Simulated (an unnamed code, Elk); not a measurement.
# Optical response of a layer of CdBrCl (model structure), part 2 of 2

Wanted: the polarisability per area and the absorbance of a CdBrCl (model structure) sheet. The cell was made here by substitution or stacking, whether or not such a phase is known. The cell is first relaxed with the unnamed code.

Elk 11.2.3 (patched build); DFT, PBE, all-electron APW+lo, Dirac cores, scalar-relativistic bands, independent-particle optical response without local fields.

So far: The starting structure; Relaxation.

## 3. Ground state

First the ground state: is it a metal or has it a gap?

This step: DFT, PBE, all-electron APW+lo, Dirac cores, scalar-relativistic bands, ground state (Elk 11.2.3 (patched build)).

The cell differs from the one that the last finished run ended in (c 29.704 → 18.821 Å).

Contents of elk.in:

```
tasks
  0
  120

xctype
  20

nempty
  30

lorbcnd
  .true.

rgkmax
  7.0

swidth
  0.0018375

maxscl
  100

epsengy
  1e-05

sppath
  './'

avec
  7.954126686819 -0.001125196792 0.000000000000
  0.011541700538 7.731711362094 0.000000000000
  0.000000000000 0.000000000000 35.566082726586

atoms
  3
  'Cd.in'
  1
  0.005467260200 0.504506351900 0.496405494500   0.000 0.000 0.000
  'Br.in'
  1
  0.505429653300 0.503822820700 0.581337048900   0.000 0.000 0.000
  'Cl.in'
  1
  0.005277006500 0.004423737400 0.418662951100   0.000 0.000 0.000

ngridk
  13 14 1
```

Command:

```sh
$ OMP_NUM_THREADS=4 elk
```

Numbers of over 12 decimals in the logs are rounded to 6 here.

The log of the run:

```text
┌─────────────────────────┐
│ Elk code version 11.2.3 │
└─────────────────────────┘

All units are atomic (Hartree, Bohr, etc.)

┌─────────────────────────────────────────────────┐
│ Ground-state run starting from atomic densities │
└─────────────────────────────────────────────────┘

Lattice vectors :
   7.954126687     -0.1125196792E-02   0.000000000
  0.1154170054E-01   7.731711362       0.000000000
   0.000000000       0.000000000       35.56608273

Reciprocal lattice vectors :
  0.7899275719     -0.1179183632E-02   0.000000000
  0.1149582451E-03  0.8126511307      -0.000000000
  -0.000000000       0.000000000      0.1766622812

Unit cell volume      :    2187.279399
Brillouin zone volume :   0.1134058198

Muffin-tin inner radius fraction :   0.1000000000E-01

Nuclei treated as point charges

Species : 1 (Cd)
 parameters loaded from : Cd.in
 name : cadmium
 nuclear charge    :   -48.00000000
 electronic charge :    48.00000000
 atomic mass :    204912.7176
 muffin-tin radius :    2.545469604
 number of radial points in muffin-tin :   1193
 inner part over the whole radius :   0.9899989313E-02
 number on inner part of muffin-tin    :    849
 approximate nuclear radius :   0.8708852602E-04
 number of mesh points to nuclear radius :    427
 atomic positions (lattice), magnetic fields (Cartesian) :
  1 :   0.00000000  0.00000000  0.00000000    0.00000000  0.00000000  0.00000000

Species : 2 (Br)
 parameters loaded from : Br.in
 name : bromine
 nuclear charge    :   -35.00000000
 electronic charge :    35.00000000
 atomic mass :    145656.0816
 muffin-tin radius :    2.398441585
 number of radial points in muffin-tin :    993
 inner part over the whole radius :   0.9935898546E-02
 number on inner part of muffin-tin    :    703
 approximate nuclear radius :   0.7858070945E-04
 number of mesh points to nuclear radius :    344
 atomic positions (lattice), magnetic fields (Cartesian) :
  1 :   0.49996239  0.99931647  0.08493155    0.00000000  0.00000000  0.00000000

Species : 3 (Cl)
 parameters loaded from : Cl.in
 name : chlorine
 nuclear charge    :   -17.00000000
 electronic charge :    17.00000000
 atomic mass :    64626.86550
 muffin-tin radius :    2.155258391
 number of radial points in muffin-tin :    793
 inner part over the whole radius :   0.9861450876E-02
 number on inner part of muffin-tin    :    554
 approximate nuclear radius :   0.6305718926E-04
 number of mesh points to nuclear radius :    253
 atomic positions (lattice), magnetic fields (Cartesian) :
  1 :   0.99980975  0.49991739  0.92225746    0.00000000  0.00000000  0.00000000

Total number of atoms per unit cell :    3
Total muffin-tin volume :    168.8154396
 ratio of muffin-tin to unit cell volume :   0.7718055575E-01

Spin treatment :
 spin-unpolarised

Number of Bravais lattice symmetries :    4
Number of crystal symmetries         :    1
Crystal has no inversion symmetry
Complex Hermitian eigensolver will be used

k-point grid :     13    14     1
k-point offset :    0.000000000       0.000000000       0.000000000
k-point set is reduced with full crystal symmetry group
Total number of k-points :      182

Muffin-tin radius times maximum |G+k| :    7.000000000
 using average radius
Maximum |G+k| for APW functions       :    2.958092459
Maximum (1/2)|G+k|²                   :    4.375155498
Maximum |G| for potential and density :    12.00000000
Constant for pseudocharge density :    8
 order of it for each species :   15  15  15
 order of it for pair densities of each species (exact exchange by exxq0 0: 15) :   11  10   7
Radial integration step length :    1

G-vector grid sizes :     32    30   140
Number of G-vectors :    63757

Maximum angular momentum used for
 APW functions            :    8
 outer part of muffin-tin :    6
 inner part of muffin-tin :    2

Total nuclear charge    :   -100.0000000
Total core charge       :    58.00000000
Total valence charge    :    42.00000000
Total excess charge     :    0.000000000
Total electronic charge :    100.0000000

Effective Wigner radius, rₛ :    1.734889763

Number of empty states         :     90
Total number of valence states :    112
Total number of core states    :     58

Conduction state local-orbitals added automatically
Third-order local-orbitals added for an l without core states : F
Total number of local-orbitals :    184

Exchange-correlation functional :     20     0     0
 Perdew-Burke-Ernzerhof, Phys. Rev. Lett. 77, 3865 (1996)
 gradient requirement :    1
 generalised gradient approximation (GGA)

Smearing type :    3
 Fermi-Dirac
Smearing width :   0.1837500000E-02
Effective electronic temperature (K) :    580.2366081

Mixing type :    3
 Broyden mixing, J. Phys. A: Math. Gen. 17, L317 (1984)

Kohn-Sham potential initialised from atomic data

┌──────────────────────────────┐
│ Self-consistent loop started │
└──────────────────────────────┘

┌─────────────────┐
│ Loop number : 1 │
└─────────────────┘

Energies :
 Fermi                       :    -0.198087
 sum of occupied eigenvalues :     -5165.3795472326
 electron kinetic            :      9004.0554991318
 core electron kinetic       :      8562.9564700733
 Coulomb                     :     -17393.149486189
 Coulomb potential           :     -13813.985077991
 nuclear-nuclear             :      1066.4609991899
 electron-nuclear            :     -23109.376328971
 Hartree                     :      4649.7658435921
 Madelung                    :     -10486.156947193
 xc potential                :     -355.44996837358
 exchange                    :     -270.30481461321
 correlation                 :     -4.940353
 electron entropic           :    -0.43437021923351E-11
 total energy                :     -8664.3391546840

Density of states at Fermi energy :   0.5597151447E-07
 (states/Hartree/unit cell)

Estimated indirect band gap :   0.1310647690
 from k-point 7 to k-point 1
Estimated direct band gap   :   0.1334166242
 at k-point 1

Charges :
 core                        :    58.00000000
 valence                     :    42.00000000
 interstitial                :    4.541818956
 muffin-tins (core leakage)
  species : 1 (Cd)
   atom 1                    :    46.23744796     (  0.3365130781E-03)
  species : 2 (Br)
   atom 1                    :    33.55519132     (  0.2291669340E-04)
  species : 3 (Cl)
   atom 1                    :    15.66554176     (  0.2083774882E-04)
 total in muffin-tins        :    95.45818104
 total calculated charge     :    99.99927704
 total charge                :    100.0000000
 error                       :   0.7229620773E-03

┌─────────────────┐
│ Loop number : 2 │
└─────────────────┘

Energies :
 Fermi                       :    -0.197758
 sum of occupied eigenvalues :     -5165.4055716694
 electron kinetic            :      9003.9388104670
 core electron kinetic       :      8562.8529933230
 Coulomb                     :     -17393.166301016
 Coulomb potential           :     -13813.858976756
 nuclear-nuclear             :      1066.4609991899
 electron-nuclear            :     -23109.535513981
 Hartree                     :      4649.9082137751
 Madelung                    :     -10486.236812638
 xc potential                :     -355.48540538062
 exchange                    :     -270.30548355969
 correlation                 :     -4.940419
 electron entropic           :    -0.43429861702774E-11
 total energy                :     -8664.4733933567

Density of states at Fermi energy :   0.5597191097E-07
 (states/Hartree/unit cell)

Estimated indirect band gap :   0.1306841934
 from k-point 7 to k-point 1
Estimated direct band gap   :   0.1330543279
 at k-point 1

Charges :
 core                        :    58.00000000
 valence                     :    42.00000000
 interstitial                :    4.543166164
 muffin-tins (core leakage)
  species : 1 (Cd)
   atom 1                    :    46.24165918     (  0.3361833111E-03)
  species : 2 (Br)
   atom 1                    :    33.55309566     (  0.2292373075E-04)
  species : 3 (Cl)
   atom 1                    :    15.66207900     (  0.2085014209E-04)
 total in muffin-tins        :    95.45683384
 total calculated charge     :    99.99927760
 total charge                :    100.0000000
 error                       :   0.7223951494E-03

RMS change in Kohn-Sham potential (target) :   0.2548797668     (  0.1000000000E-05)
Absolute change in total energy (target)   :   0.1342386727     (  0.1000000000E-04)

[... 13 loops left out ...]

┌──────────────────┐
│ Loop number : 16 │
└──────────────────┘

Energies :
 Fermi                       :    -0.152247
 sum of occupied eigenvalues :     -5163.3146576828
 electron kinetic            :      9003.7464915025
 core electron kinetic       :      8562.0794966802
 Coulomb                     :     -17392.772884859
 Coulomb potential           :     -13808.563946433
 nuclear-nuclear             :      1066.4609991899
 electron-nuclear            :     -23114.006455907
 Hartree                     :      4654.7725718581
 Madelung                    :     -10488.490911642
 xc potential                :     -358.49720275214
 exchange                    :     -270.29441367248
 correlation                 :     -4.942690
 electron entropic           :    -0.43320207992786E-11
 total energy                :     -8664.2634971975

Density of states at Fermi energy :   0.5598215745E-07
 (states/Hartree/unit cell)

Estimated indirect band gap :   0.1099963014
 from k-point 8 to k-point 1
Estimated direct band gap   :   0.1129187215
 at k-point 1

Charges :
 core                        :    58.00000000
 valence                     :    42.00000000
 interstitial                :    4.575031521
 muffin-tins (core leakage)
  species : 1 (Cd)
   atom 1                    :    46.44270099     (  0.3254422007E-03)
  species : 2 (Br)
   atom 1                    :    33.47148415     (  0.2308126670E-04)
  species : 3 (Cl)
   atom 1                    :    15.51078334     (  0.2116022594E-04)
 total in muffin-tins        :    95.42496848
 total calculated charge     :    99.99931109
 total charge                :    100.0000000
 error                       :   0.6889051632E-03

RMS change in Kohn-Sham potential (target) :   0.4784027203E-07 (  0.1000000000E-05)
Absolute change in total energy (target)   :   0.4518486094E-05 (  0.1000000000E-04)

Convergence targets achieved

┌──────────────────┐
│ Loop number : 17 │
└──────────────────┘

Energies :
 Fermi                       :    -0.152247
 sum of occupied eigenvalues :     -5163.3146563094
 electron kinetic            :      9003.7464922371
 core electron kinetic       :      8562.0794970578
 Coulomb                     :     -17392.772884726
 Coulomb potential           :     -13808.563946315
 nuclear-nuclear             :      1066.4609991899
 electron-nuclear            :     -23114.006455710
 Hartree                     :      4654.7725717943
 Madelung                    :     -10488.490911568
 xc potential                :     -358.49720223123
 exchange                    :     -270.29441366778
 correlation                 :     -4.942690
 electron entropic           :    -0.43320203019907E-11
 total energy                :     -8664.2634963246

Density of states at Fermi energy :   0.5598215078E-07
 (states/Hartree/unit cell)

Estimated indirect band gap :   0.1099962867
 from k-point 8 to k-point 1
Estimated direct band gap   :   0.1129187066
 at k-point 1

Charges :
 core                        :    58.00000000
 valence                     :    42.00000000
 interstitial                :    4.575031460
 muffin-tins (core leakage)
  species : 1 (Cd)
   atom 1                    :    46.44270100     (  0.3254422024E-03)
  species : 2 (Br)
   atom 1                    :    33.47148417     (  0.2308126484E-04)
  species : 3 (Cl)
   atom 1                    :    15.51078336     (  0.2116022622E-04)
 total in muffin-tins        :    95.42496854
 total calculated charge     :    99.99931109
 total charge                :    100.0000000
 error                       :   0.6889051803E-03

┌──────────────────────────────┐
│ Self-consistent loop stopped │
└──────────────────────────────┘

Warning : core states of species 1 leak from the muffin-tin :   0.3254422024E-03

Warning : the occupied levels lie far from the species files' linearisation energy :   0.4829752109

Wrote STATE.OUT
```

Numbers from this step:

* total energy: -8664 Ha
* Fermi energy: -4.143 eV
* DOS at the Fermi level: 2.06e-9 states/eV/cell
* gap on the k-mesh: 2.993 eV
* direct gap on the mesh: 3.073 eV

There is a gap, 2.99 eV on this mesh (points off the mesh can give less), so no carriers' term is needed.

## 4. Independent particles

The spectrum is a sum over vertical transitions between filled and empty bands at the fixed density, so many empty bands are needed.

This step: DFT, PBE, all-electron APW+lo, Dirac cores, scalar-relativistic bands, independent-particle optical response without local fields (Elk 11.2.3 (patched build)).

Changes to elk.in since step 3:

```diff
@@ -1,4 +1,7 @@
 tasks
-  0
-  120
+  121
+
+optcomp
+  1 1
+  3 3
 
@@ -17,9 +20,7 @@
 swidth
-  0.0018375
+  0.0036749
 
-maxscl
-  100
-
-epsengy
-  1e-05
+wplot
+  400 100 0
+  0.0 0.55124
```

Command:

```sh
$ OMP_NUM_THREADS=4 elk
```

The log of the run:

```text
┌─────────────────────────────────┐
│ Elk code version 11.2.3 started │
└─────────────────────────────────┘

Info(readinput): the functional depends on the density's gradient
 muffin-tin radial points multiplied by    2.00000
 (not where nrmtscf is given)

┌────────────────────┐
│ Current task : 121 │
└────────────────────┘
Info(checkmt): changed muffin-tin radius of species 1 (Cd) from   2.6000 to   2.5455
Info(checkmt): changed muffin-tin radius of species 2 (Br) from   2.4000 to   2.3984
Info(checkmt): changed muffin-tin radius of species 3 (Cl) from   2.2000 to   2.1553

Info(findsymcrys): atomic basis shift (lattice) :
  0.9945327398      0.4954936481      0.5035945055
See GEOMETRY.OUT for new atomic positions

Info(dielectric):
 dielectric tensor written to EPSILON_ij.OUT
 optical conductivity written to SIGMA_ij.OUT
 for components
  i = 1, j = 1
  i = 3, j = 3

┌──────────────────┐
│ Elk code stopped │
└──────────────────┘
```

Numbers from this step:

| Quantity | Value |
| --- | --- |
| static polarisability along x | 1.234 Å |
| strongest absorbance peak | 10.16 eV |
| peak absorbance | 9.768 % |

The absorbance of the free sheet, E ∥ x has structure finer than the step of the table below, so its rows give means over 1 eV, whole bins alone (the curve runs from 0 to 15.0 eV). Peaks (eV: height): 4.8: 6.17, 7.6: 9.74, 8.4: 8.42, 9.3: 8.12, 10.2: 9.77, 11.6: 7.18.

Values under the direct gap are tails of Lorentzian lines. Absorbance of the free sheet, E ∥ x against photon energy; means over each step:

| photon energy (eV) | absorbance of the free sheet, E ∥ x (%) |
| --- | --- |
| 1 | 0.00508 |
| 2 | 0.0273 |
| 3 | 0.288 |
| 4 | 2.73 |
| 5 | 4.63 |
| 6 | 3.58 |
| 7 | 5.40 |
| 8 | 8.16 |
| 9 | 6.90 |
| 10 | 8.11 |
| 11 | 7.16 |
| 12 | 6.24 |
| 13 | 5.08 |
| 14 | 4.39 |

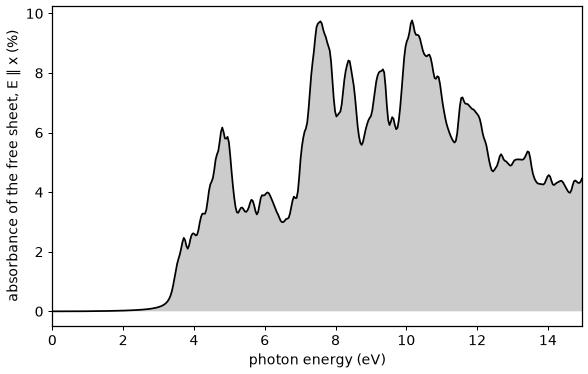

Absorbance of the free sheet, E ∥ x against photon energy.

The Im polarisability per area, E ∥ x has structure finer than the step of the table below, so its rows give means over 1 eV, whole bins alone (the curve runs from 0 to 15.0 eV). Peaks (eV: height): 4.8: 2.15, 7.5: 2.25, 8.4: 1.73, 9.3: 1.49, 10.2: 1.68.

Values under the direct gap are tails of Lorentzian lines. Table of Im polarisability per area, E ∥ x by photon energy; means over each step:

| photon energy (eV) | Im polarisability per area, E ∥ x (Å) |
| --- | --- |
| 1 | 0.00726 |
| 2 | 0.0206 |
| 3 | 0.141 |
| 4 | 1.09 |
| 5 | 1.55 |
| 6 | 0.976 |
| 7 | 1.28 |
| 8 | 1.76 |
| 9 | 1.29 |
| 10 | 1.39 |
| 11 | 1.11 |
| 12 | 0.877 |
| 13 | 0.648 |
| 14 | 0.516 |

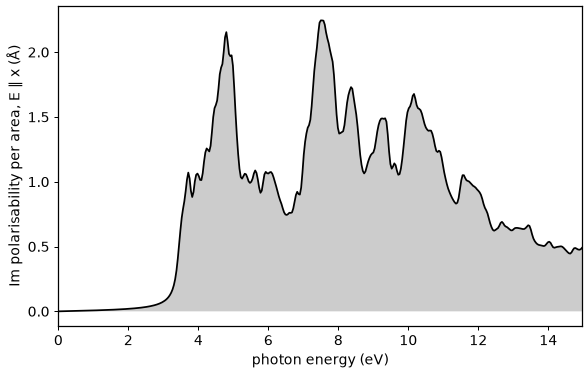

Im polarisability per area, E ∥ x, plotted against photon energy.

Re polarisability per area, E ∥ x against photon energy:

| photon energy (eV) | Re polarisability per area, E ∥ x (Å) |
| --- | --- |
| 0 | 1.23 |
| 1 | 1.27 |
| 2 | 1.39 |
| 3 | 1.76 |
| 4 | 1.82 |
| 5 | 0.405 |
| 6 | 0.799 |
| 7 | 1.52 |
| 8 | 0.0707 |
| 9 | 0.271 |
| 10 | 0.218 |
| 11 | -0.616 |
| 12 | -0.537 |
| 13 | -0.397 |
| 14 | -0.373 |

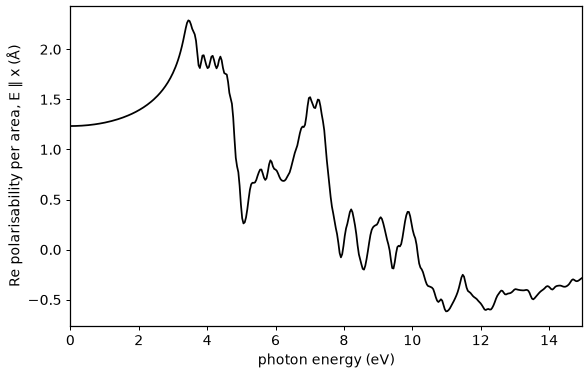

Re polarisability per area, E ∥ x, plotted against photon energy.

## 5. Outcome

```
static polarisability along x : 1.23 Å
strongest absorbance peak     : 10.2 eV
peak absorbance               : 9.77 %
```

What this shows: At this level (PBE, independent particles) the CdBrCl sheet has a static in-plane polarisability of 1.23 Å and absorbs 0.0 % of green light at normal incidence. In the base run the highest peak of the absorbance is 9.8 % of normally incident light, at 10.16 eV (E ∥ x, up to 15 eV). On the mesh the gap is 2.99 eV and the least direct gap 3.07 eV, so on this mesh the band edges lie at different points. Excitons and phonon-assisted transitions are missing, and so are local fields; PBE gaps are as a rule too small, which pulls the onset down and the polarisability up. The sum runs over mesh points, so small or evenly spaced maxima can still be ripples of the mesh. In the base run the cell is 18.8 Å high, and the in-plane polarisability is (ε − 1) times that height over 4π; a run in another cell uses its own height. Besides steps told in other documents, this task had 3 steps that ran out of time; those not told in a step above aren't shown.

[Machine, clock and banner lines and Python warnings are left out of the logs.]

[Logs are printed without paths, hosts, clocks, repeated set-up lines and the standing remarks that a program may print on its own settings, such as how far it seeks lower states.]

[Hosts, paths, dates, database ids (printed as entryN), source tags and the programs' standing remarks are cut or masked in the printed files.]
